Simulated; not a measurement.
# SnSe₂: projected density of states

SnSe₂, trigonal, space group P3̄m1 (No. 164), with a = 3.811 Å and c = 6.136 Å. A PBEsol calculation by the program (a plane-wave cutoff of 420 eV and 12 × 12 × 6 k-points); the density of states was taken on 12 × 12 × 8 k-points. Zero is the top of the valence band.

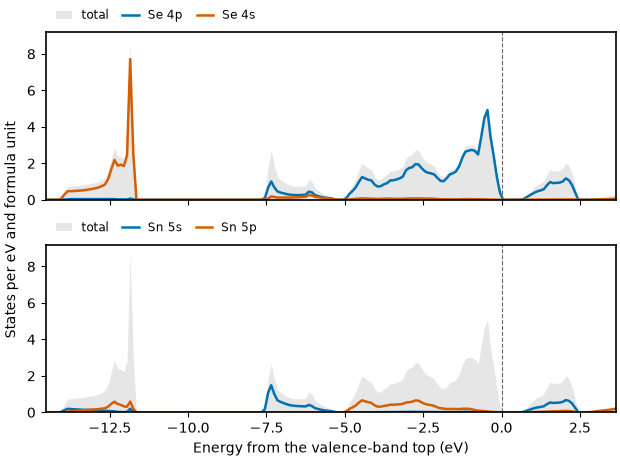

At the top of the valence band, within 1 eV of its edge, the states are almost purely Se 4p (95 %). A gap of 0.6 eV follows; the lowest empty states (up to 1.5 eV above the edge) are a mix of Se 4p (58 %) and Sn 5s (33 %). The highest peak of filled states in the plot, at about −11.8 eV, is mainly Se 4s (88 %). Three groups of filled states stand apart in the plot, at least 0.5 eV from each other: 10 electrons per formula unit between −4.9 and 0.0 eV (Se 4p leads), 2 electrons per formula unit between −7.5 and −5.4 eV (Sn 5s and Se 4p lead) and 4 electrons per formula unit between −13.9 and −11.7 eV (Se 4s leads).

PBEsol as a rule gives too small a gap. The run has no spin–orbit coupling, which matters for Se and Sn.

Cost of the run (SCF and DOS, PBEsol, SnSe2, 3 atoms, k-mesh 12×12×6, cutoff 420 eV, dense mesh 12×12×8): 5.3 s of wall time on 4 threads of AMD EPYC 7B13 (Zen 3), shared host.
